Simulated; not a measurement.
# SiNH (singlet): trial inputs and their diagnosis at distance Si1–N2 = 4.137 Å

2 inputs are run for SiNH (singlet) as typed; the log has to tell whether the result can be used and what must change.

Computed with an electronic-structure code, Gaussian basis. Level: the settings change from run to run.

19 further runs of the same task are left out: 18 that didn't finish, 1 set aside as unsound or not needed.

### 1 The system

The geometry derives from a PBE0/def2-TZVP stationary point (not a proven minimum). One bond is set to the value named and the two fragments are kept rigid.

3 atoms, charge 0, spin multiplicity 1.

Atoms are counted from 1 here; the program's logs count them from 0.

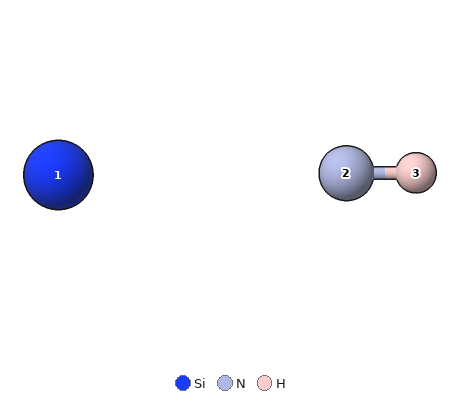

The structure; silicon blue, nitrogen light blue, hydrogen pink; atoms are numbered from 1 in the order of the file.

### 2 Try 1

in.yaml reads:

```yaml
crystal:
  periodic: [false, false, false]
  atoms:
    - {symbol: Si, position_ang: [0.300000, 0.000000, -1.045795]}
    - {symbol: N, position_ang: [0.000000, 0.000000, -1.045795]}
    - {symbol: H, position_ang: [0.000000, 0.000000, -2.045411]}
basis:
  gaussian: {orbitals: def2-SVP}
magnetization: {spin_polarized: true, initial_magnetization: 0}
correlation: {method: ccsdt_q, electrons: outside_noble_gas, diis_vectors: 2}
```

Launch:

```console
dft run in.yaml --threads 1 --pin off --events-out ev --progress --plain --max-ram 2393MiB
```

Standard output (excerpt; [...] marks lines left out):

```text
Functional definition: HF
  name "HF"
  cite "Fock, Z. Phys. 61, 126 (1930) doi:10.1007/BF01340294"
  parent pbe
[...]
568 factors; integrals over basis functions are off by at most 2.1e-7 eV
[...]
a density is far from that of the atoms, so the factors are made again for it
671 factors; integrals over basis functions are off by at most 6.6e-8 eV
[...]
mean field -8196.64054743 eV, -301.2209842355 hartree, gradient 1.9e-6 eV, S^2 0.491547; 15 other end points of the search recorded, 0 dependent functions left out
determinant -8196.64054743 eV, -301.2209842355 hartree, with singles and doubles -8201.80111624 eV, -301.4106316413 hartree
determinant -8196.18527215 eV, -301.2042531776 hartree, with singles and doubles -8201.09029841 eV, -301.3845095681 hartree
determinant -8194.65091084 eV, -301.1478664395 hartree, with singles and doubles -8199.73390221 eV, -301.3346629271 hartree
determinant -8196.53995701 eV, -301.2172876058 hartree, with singles and doubles -8201.86529988 eV, -301.4129903466 hartree
6 core orbitals not correlated: weight in the atoms' cores, before any rotation towards them, 0.817 or more for the frozen orbitals, at most 0.124 for the correlated occupied ones
reference -8196.64054743 eV, -301.2209842355 hartree; 5, 5 occupied and 26, 26 virtual orbitals, 671 factors
second order -4.44336163 eV of doubles, -0.00000000 eV of singles
cycle   1  -4.92078702 eV  change   -4.8e-1 eV  update   6.1e-2
[...]
cycle  48  -5.33528411 eV  change    8.8e-7 eV  update   5.3e-7
perturbative correction -0.00618481 eV, -0.0002272876 hartree
Total energy: -8201.98201635 eV, -301.4172795977 hartree
```

Wall time 58 s (1 thread of AMD EPYC, shared host).

**Diagnosis.** The run converged, which proves nothing about the input. One atom lies on top of another. The shortest distance is 0.30 Å, against 1.00 Å in the geometry of step 1. Its energy belongs to another geometry. To mend it, restore its position.

(Part 1 of 2 ends here.)
